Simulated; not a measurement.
# Bands of BAs along high-symmetry lines, by element

BAs in the cubic space group F4̄3m; a = 4.777 Å. Calculated with the LDA functional (a plane-wave cutoff of 420 eV and 14 × 14 × 14 k-points). The size of the dots shows how much of each state lies on each element, as shares of the weight projected on atoms.

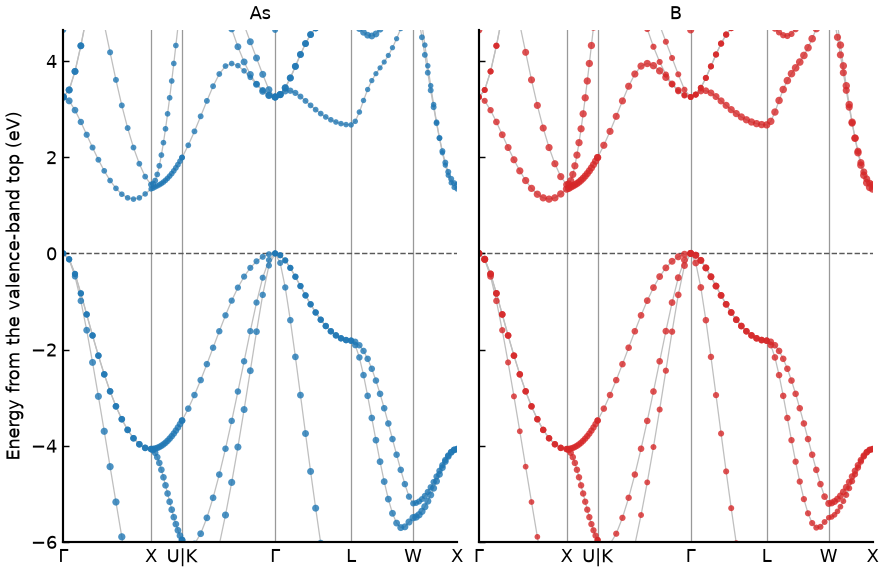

At the valence-band top, at Γ, 57 % of the weight lies on B and 43 % on As. At the conduction-band bottom, between X and Γ (about 20 % of the way from X), 63 % of the weight lies on B and 37 % on As. Along this path the valence-band top lies at Γ and the conduction-band bottom between X and Γ (about 20 % of the way from X). That makes an indirect gap of 1.13 eV. Vertical transitions start at 3.25 eV, at Γ. Gaps from LDA tend to fall short of measured ones, often by a third or more. Spin–orbit coupling isn't included.

Measured cost: 3.6 s on 4 threads of Intel Xeon at 2.60GHz (Ice Lake), shared host (SCF, bands and DOS, LDA, BAs, 2 atoms, k-mesh 14×14×14, cutoff 420 eV, dense mesh 24×24×24).
